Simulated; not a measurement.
# How volume shifts the phonons of CuCl

CuCl in the hexagonal space group P6₃mc; a = 3.717 Å and c = 6.183 Å. Phonons computed with PBEsol in the unnamed code at this volume V and at 0.97 and 1.03 V.

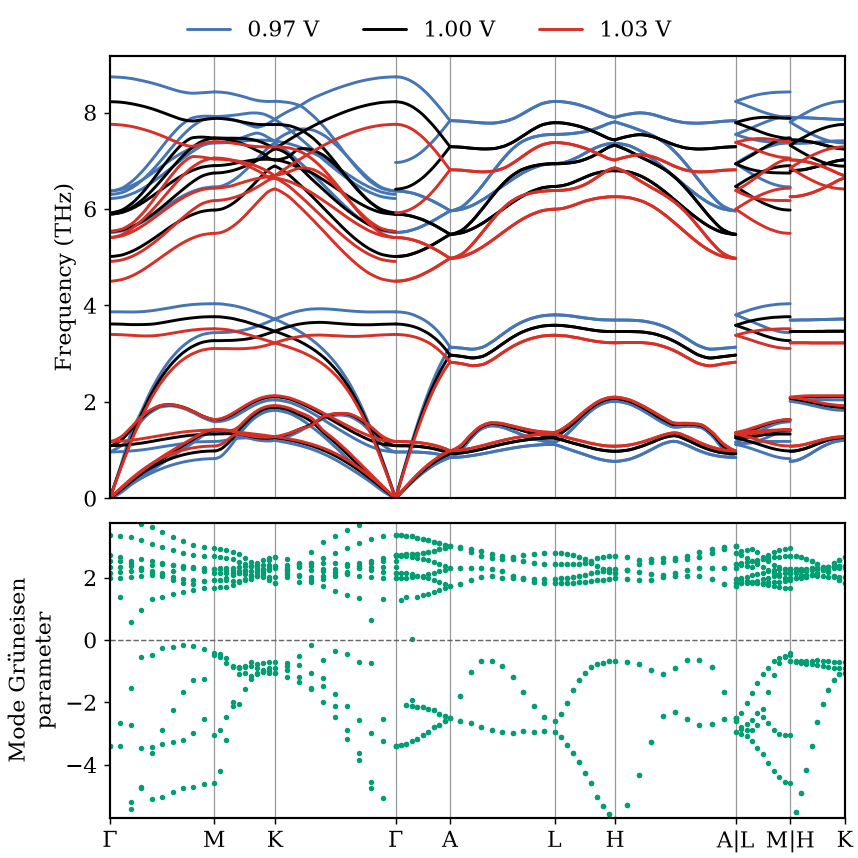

From 97 to 103 % of the volume the highest frequency goes from 8.74 THz to 7.76 THz. Not every branch softens on expansion: branch 1 between L and A, about 30 % of the way from L hardens. The lower panel gives the mode Grüneisen parameters, −d ln ω / d ln V, one dot for each branch and wavevector. Their median on this path is 2.04. The lowest, −5.7, is negative: that mode hardens when the crystal expands.

CuCl normally takes another structure (F4̄3m).

Measured cost of this study's runs, whether or not they are used above (unnamed code, PBEsol, CuCl, 4 atoms, cutoff 420 eV), all on 4 threads of Arm Neoverse V1, shared host:

| run | k-mesh | q-mesh | runs | wall time |
| --- | --- | --- | --- | --- |
| SCF | 6×6×4 | – | 1 | 1.9 s |
| cell relaxation | 12×12×6 | – | 5 | 13 to 47 s each |
| DFPT phonons and Raman tensors | 12×12×6 | – | 1 | 19 min |
| DFPT phonons | 12×12×6 | 2×2×2 | 3 | 5.4 to 7.7 min each |
